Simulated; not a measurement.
# C₃H₆BNO: single points with varied inputs, part 2 of 2

Gaussian basis; the settings change from run to run. Earlier steps stand in the parts before.

## Step 7: CCSD(T)/6-31G

Set apart from the defaults: unrestricted orbitals, atoms shaken by 0.08 Å.

in.yaml

```yaml
crystal:
  periodic: [false, false, false]
  atoms:
    - {symbol: B, position_ang: [-0.280008, -1.272613, -1.688950]}
    - {symbol: C, position_ang: [-0.026619, -0.423027, -0.510236]}
    - {symbol: C, position_ang: [-0.772819, -0.624362, 0.476694]}
    - {symbol: N, position_ang: [-1.358215, -0.913797, 1.589749]}
    - {symbol: O, position_ang: [0.875910, 0.599008, -0.765689]}
    - {symbol: C, position_ang: [0.998824, 1.312983, 0.565572]}
    - {symbol: H, position_ang: [0.439830, -1.141302, -2.632881]}
    - {symbol: H, position_ang: [-0.889905, -2.082304, -1.452354]}
    - {symbol: H, position_ang: [-2.323638, -0.634599, 1.556637]}
    - {symbol: H, position_ang: [1.769980, 2.250796, 0.369403]}
    - {symbol: H, position_ang: [0.046253, 1.908790, 0.913553]}
    - {symbol: H, position_ang: [1.333112, 0.770135, 1.315180]}
basis:
  gaussian: {orbitals: 6-31G}
magnetization: {spin_polarized: true, initial_magnetization: 0}
hamiltonian: {xc: {name: HF}}
correlation: {method: ccsd_t}
```

Command:

```bash
dft run in.yaml --threads 4 --pin off --events-out ev --progress --plain --max-ram 10444MiB
```

Output, cut to the lines that bear on the results:

```text
Functional definition: HF
  name "HF"
  cite "Fock, Z. Phys. 61, 126 (1930) doi:10.1007/BF01340294"
  parent pbe
[...]
906 factors; integrals over basis functions are off by at most 2.4e-4 eV
[...]
mean field -7368.64611320 eV, -270.7927500125 hartree, gradient 1.7e-6 eV, S^2 0.066140; 6 other end points of the search recorded, 0 dependent functions left out
determinant -7368.64611320 eV, -270.7927500125 hartree, with singles and doubles -7384.92151732 eV, -271.3908600818 hartree
determinant -7368.64307722 eV, -270.7926384422 hartree, with singles and doubles -7384.92574891 eV, -271.3910155900 hartree
determinant -7368.64611320 eV, -270.7927500125 hartree, with singles and doubles -7384.92320330 eV, -271.3909220405 hartree
determinant -7368.64307722 eV, -270.7926384422 hartree, with singles and doubles -7384.92455322 eV, -271.3909716494 hartree
6 core orbitals not correlated: weight in the atoms' cores, before any rotation towards them, 1.000 or more for the frozen orbitals, at most 0.000 for the correlated occupied ones
reference -7368.64307722 eV, -270.7926384422 hartree; 16, 16 occupied and 44, 44 virtual orbitals, 906 factors
second order -15.22262110 eV of doubles, -0.00000000 eV of singles
cycle   1  -16.28146532 eV  change    1.1e-5 eV  update   3.0e-6
perturbative correction -0.56502257 eV, -0.0207641966 hartree
Total energy: -7385.48956511 eV, -271.4117354532 hartree
```

It took 9.5 s on 4 threads of Arm Neoverse V2, shared host; peak memory 0.56 GiB.

⟨S²⟩ 0.000, T1 0.017.

## Step 8: BLYP/aug-cc-pVDZ

This run has charge +1, multiplicity 2, coordinates scaled by 0.96, D4 dispersion, the search for lower states set to light.

in.yaml

```yaml
crystal:
  periodic: [false, false, false]
  atoms:
    - {symbol: B, position_ang: [-0.179236, -1.247720, -1.607373]}
    - {symbol: C, position_ang: [0.026376, -0.340948, -0.498068]}
    - {symbol: C, position_ang: [-0.705037, -0.579054, 0.530176]}
    - {symbol: N, position_ang: [-1.293940, -0.923906, 1.471001]}
    - {symbol: O, position_ang: [0.871104, 0.664213, -0.559618]}
    - {symbol: C, position_ang: [0.991273, 1.391636, 0.571146]}
    - {symbol: H, position_ang: [0.408416, -1.104026, -2.581726]}
    - {symbol: H, position_ang: [-0.936404, -2.099981, -1.484723]}
    - {symbol: H, position_ang: [-2.202962, -0.591479, 1.602740]}
    - {symbol: H, position_ang: [1.699407, 2.136145, 0.379519]}
    - {symbol: H, position_ang: [0.076214, 1.844586, 0.833338]}
    - {symbol: H, position_ang: [1.318613, 0.797446, 1.376229]}
basis:
  gaussian: {orbitals: aug-cc-pVDZ}
total_charge: 1
magnetization: {spin_polarized: true, initial_magnetization: 1}
hamiltonian: {xc: {name: BLYP}, dispersion: d4}
scf: {lower_state_search: light}
output: {forces: true}
```

The command is unchanged.

Output, cut to the lines that bear on the results:

```text
Functional definition: BLYP
  name "BLYP"
  cite "Becke, Phys. Rev. A 38, 3098 (1988) doi:10.1103/PhysRevA.38.3098"
  cite "Lee, Yang & Parr, Phys. Rev. B 37, 785 (1988) doi:10.1103/PhysRevB.37.785"
[...]
1668 factors; their error is unknown
[...]
mean field -7408.79790582 eV, -272.2683011754 hartree, gradient 4.4e-5 eV, S^2 0.751796; 1 other end points of the search recorded, 0 dependent functions left out
[...]
reference -7408.79836613 eV, -272.2683180915 hartree; 22, 21 occupied and 170, 171 virtual orbitals, 1668 factors
Total energy: -7409.27185451 eV, -272.2857184682 hartree
Atom 0 at    -0.179236    -1.247720    -1.607373 Å, force    -0.256452    -1.645415    -2.274064 eV/Å
Atom 1 at     0.026376    -0.340948    -0.498068 Å, force     2.730841     1.655726    -2.684420 eV/Å
Atom 2 at    -0.705037    -0.579054     0.530176 Å, force    -0.419541    -0.081016     1.687642 eV/Å
Atom 3 at    -1.293940    -0.923906     1.471001 Å, force    -0.569192    -1.335581     2.404331 eV/Å
Atom 4 at     0.871104     0.664213    -0.559618 Å, force     0.337783    -1.100639    -2.676033 eV/Å
Atom 5 at     0.991273     1.391636     0.571146 Å, force     0.690344     1.665349     1.425503 eV/Å
Atom 6 at     0.408416    -1.104026    -2.581726 Å, force     0.741623     0.219645    -1.153252 eV/Å
Atom 7 at    -0.936404    -2.099981    -1.484723 Å, force    -0.897067    -1.026630     0.123229 eV/Å
Atom 8 at    -2.202962    -0.591479     1.602740 Å, force    -2.709274     0.324692     1.329179 eV/Å
Atom 9 at     1.699407     2.136145     0.379519 Å, force     1.439508     1.580711    -0.263025 eV/Å
Atom 10 at     0.076214     1.844586     0.833338 Å, force    -1.763502     0.908456     0.500702 eV/Å
Atom 11 at     1.318613     0.797446     1.376229 Å, force     0.674928    -1.165297     1.580208 eV/Å
Dipole moment:    -0.369200     0.178593     0.389553 e Å
```

It took 4.6 s on 4 threads of Arm Neoverse V2, shared host; peak memory 0.56 GiB.

Largest force 4.172 eV/Å, ⟨S²⟩ 0.752.

## Step 9: r2SCAN0/6-31G*

Set apart from the defaults: atoms shaken by 0.03 Å, D4 dispersion, high accuracy.

in.yaml

```yaml
crystal:
  periodic: [false, false, false]
  atoms:
    - {symbol: B, position_ang: [-0.194761, -1.308745, -1.717293]}
    - {symbol: C, position_ang: [0.013775, -0.380111, -0.487813]}
    - {symbol: C, position_ang: [-0.745627, -0.613040, 0.510842]}
    - {symbol: N, position_ang: [-1.360766, -0.937704, 1.539144]}
    - {symbol: O, position_ang: [0.896844, 0.704037, -0.609766]}
    - {symbol: C, position_ang: [1.044973, 1.437745, 0.612087]}
    - {symbol: H, position_ang: [0.368013, -1.105332, -2.742480]}
    - {symbol: H, position_ang: [-1.021072, -2.144517, -1.570711]}
    - {symbol: H, position_ang: [-2.298738, -0.605397, 1.656946]}
    - {symbol: H, position_ang: [1.803910, 2.241947, 0.375594]}
    - {symbol: H, position_ang: [0.076308, 1.949665, 0.821195]}
    - {symbol: H, position_ang: [1.403990, 0.768409, 1.430270]}
basis:
  gaussian: {orbitals: "6-31G*"}
hamiltonian: {xc: {name: r2SCAN0}, dispersion: d4}
accuracy: high
output: {forces: true}
```

Launched as before.

Output, cut to the lines that bear on the results:

```text
Functional definition: r2SCAN0
  name "r2SCAN0"
  cite "Bursch, Neugebauer, Ehlert & Grimme, J. Chem. Phys. 156, 134105 (2022) doi:10.1063/5.0086040"
  cite "Furness, Kaplan, Ning, Perdew & Sun, J. Phys. Chem. Lett. 11, 8208 (2020) doi:10.1021/acs.jpclett.0c02405"
  cite "Furness, Kaplan, Ning, Perdew & Sun, J. Phys. Chem. Lett. 11, 9248 (2020) doi:10.1021/acs.jpclett.0c03077"
  parent r2scan
[...]
2384 factors; integrals over basis functions are off by at most 3.6e-9 eV
[...]
mean field -7413.95533194 eV, -272.4578330895 hartree, gradient 8.3e-8 eV, S^2 0.000000; 0 other end points of the search recorded, 0 dependent functions left out
[...]
reference -7413.95533241 eV, -272.4578331068 hartree; 22, 22 occupied and 80, 80 virtual orbitals, 2384 factors
Total energy: -7414.02489670 eV, -272.4603895471 hartree
[...]
Atom 2 at    -0.745627    -0.613040     0.510842 Å, force    -2.976104    -0.772712     4.562736 eV/Å
Atom 3 at    -1.360766    -0.937704     1.539144 Å, force     1.549433     0.018039    -1.484273 eV/Å
Atom 4 at     0.896844     0.704037    -0.609766 Å, force    -0.496440    -0.611242     1.021498 eV/Å
Atom 5 at     1.044973     1.437745     0.612087 Å, force     0.425525     0.720887    -0.978209 eV/Å
Atom 6 at     0.368013    -1.105332    -2.742480 Å, force     0.119225    -0.040072    -0.028073 eV/Å
Atom 7 at    -1.021072    -2.144517    -1.570711 Å, force    -0.018495    -0.331391    -0.164804 eV/Å
Atom 8 at    -2.298738    -0.605397     1.656946 Å, force    -0.575375     0.289420    -0.082735 eV/Å
Atom 9 at     1.803910     2.241947     0.375594 Å, force    -0.775880    -1.036114     0.439735 eV/Å
Atom 10 at     0.076308     1.949665     0.821195 Å, force     0.646759    -0.461386     0.387599 eV/Å
Atom 11 at     1.403990     0.768409     1.430270 Å, force    -0.428397     0.660440    -0.441283 eV/Å
Dipole moment:    -0.264213     0.312270     0.274757 e Å
```

Run time: 6 s. Hardware: 4 threads of Arm Neoverse V2, shared host; peak memory 0.56 GiB.

Largest force 5.502 eV/Å, dipole 2.37 D.

## Step 10: BLYP/6-31G*

This run has multiplicity 3, restricted open-shell orbitals, D3(BJ) dispersion.

in.yaml

```yaml
crystal:
  periodic: [false, false, false]
  atoms:
    - {symbol: B, position_ang: [-0.186704, -1.299709, -1.674347]}
    - {symbol: C, position_ang: [0.027475, -0.355154, -0.518821]}
    - {symbol: C, position_ang: [-0.734413, -0.603181, 0.552266]}
    - {symbol: N, position_ang: [-1.347855, -0.962402, 1.532293]}
    - {symbol: O, position_ang: [0.907400, 0.691889, -0.582935]}
    - {symbol: C, position_ang: [1.032576, 1.449621, 0.594944]}
    - {symbol: H, position_ang: [0.425433, -1.150027, -2.689298]}
    - {symbol: H, position_ang: [-0.975421, -2.187480, -1.546587]}
    - {symbol: H, position_ang: [-2.294752, -0.616124, 1.669521]}
    - {symbol: H, position_ang: [1.770216, 2.225151, 0.395332]}
    - {symbol: H, position_ang: [0.079390, 1.921444, 0.868060]}
    - {symbol: H, position_ang: [1.373556, 0.830673, 1.433572]}
basis:
  gaussian: {orbitals: "6-31G*"}
magnetization: {spin_polarized: false, initial_magnetization: 2}
hamiltonian: {xc: {name: BLYP}, dispersion: d3bj}
output: {forces: true}
```

Same command.

Output, cut to the lines that bear on the results:

```text
Functional definition: BLYP
  name "BLYP"
  cite "Becke, Phys. Rev. A 38, 3098 (1988) doi:10.1103/PhysRevA.38.3098"
  cite "Lee, Yang & Parr, Phys. Rev. B 37, 785 (1988) doi:10.1103/PhysRevB.37.785"
[...]
1213 factors; their error is unknown
[...]
mean field -7414.03896419 eV, -272.4609065179 hartree, gradient 8.7e-6 eV, S^2 2.000000; 7 other end points of the search recorded, 0 dependent functions left out
[...]
reference -7414.03927759 eV, -272.4609180351 hartree; 23, 21 occupied and 79, 81 virtual orbitals, 1213 factors
Total energy: -7414.53456918 eV, -272.4791196652 hartree
Atom 0 at    -0.186704    -1.299709    -1.674347 Å, force     0.304721    -0.442251    -1.245312 eV/Å
Atom 1 at     0.027475    -0.355154    -0.518821 Å, force     2.107950     0.386211    -3.028487 eV/Å
Atom 2 at    -0.734413    -0.603181     0.552266 Å, force    -0.736107     0.850547     2.231113 eV/Å
Atom 3 at    -1.347855    -0.962402     1.532293 Å, force     0.008578    -0.988838     1.056077 eV/Å
Atom 4 at     0.907400     0.691889    -0.582935 Å, force    -0.686232    -1.157572    -0.639878 eV/Å
Atom 5 at     1.032576     1.449621     0.594944 Å, force     0.227090     0.906075     1.046019 eV/Å
Atom 6 at     0.425433    -1.150027    -2.689298 Å, force     0.101773     0.108375    -0.150575 eV/Å
Atom 7 at    -0.975421    -2.187480    -1.546587 Å, force    -0.121542    -0.144818     0.062468 eV/Å
Atom 8 at    -2.294752    -0.616124     1.669521 Å, force    -1.340113     0.316618     0.554901 eV/Å
Atom 9 at     1.770216     2.225151     0.395332 Å, force     0.230457     0.227600    -0.078042 eV/Å
Atom 10 at     0.079390     1.921444     0.868060 Å, force    -0.180933     0.084984     0.033839 eV/Å
Atom 11 at     1.373556     0.830673     1.433572 Å, force     0.084359    -0.146932     0.157876 eV/Å
Dipole moment:    -0.057495     0.765119     0.770384 e Å
```

Run time: 4.4 s. Hardware: 4 threads of Arm Neoverse V2, shared host; peak memory 0.56 GiB.

Largest force 3.710 eV/Å, dipole 5.22 D.

## Step 11: The runs in one table

```
           level  charge  multiplicity              geometry  functions  energy (eV)   time
 SVWN5/def2-SVPD       1             2                shaken        171    -7298.863  2.2 s
 wB97X/def2-TZVP       0             1               relaxed        222    -7420.583  1.8 s
revPBE/def2-SVPD       0             1               relaxed        171    -7412.707    6 s
B2PLYP/def2-SVPD       0             3  scaled, point charge        171    -7404.490   13 s
revPBE/6-31++G**       0             1               relaxed        150    -7418.725    6 s
   CCSD(T)/6-31G       0             1                shaken         66    -7385.490  9.5 s
BLYP/aug-cc-pVDZ       1             2                scaled        192    -7409.272  4.6 s
  r2SCAN0/6-31G*       0             1                shaken        102    -7414.025    6 s
     BLYP/6-31G*       0             3               relaxed        102    -7414.535  4.4 s
```

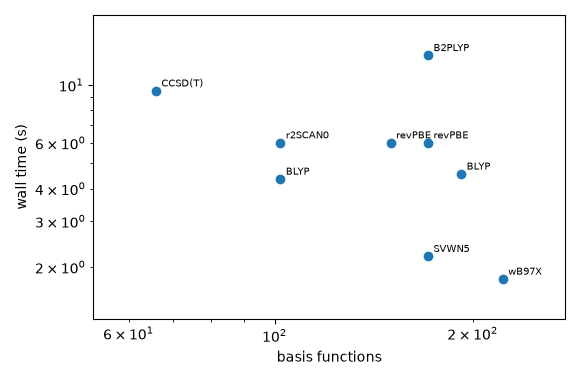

Wall time against the number of basis functions (shared host).

## Step 12: Results

The summary covers parts 1 to 2.

```
                                         quantity                   value
                                             runs                       9
                                         quickest  wB97X/def2-TZVP, 1.8 s
                                          slowest  B2PLYP/def2-SVPD, 13 s
spread of total energies, same state and geometry                  7.9 eV
```

**Reading.** B2PLYP/def2-SVPD took 7 times as long as wB97X/def2-TZVP. The jobs differ in tasks and options as well as level. Total energies at one charge and spin differ by 8 eV between levels, so only differences within one level mean anything. At the PBE0-D4/def2-TZVP geometry and in the same state, the sound runs without point charges leave forces up to 1.84 eV/Å (revPBE/6-31++G**), against 5.5 eV/Å where the atoms were moved.
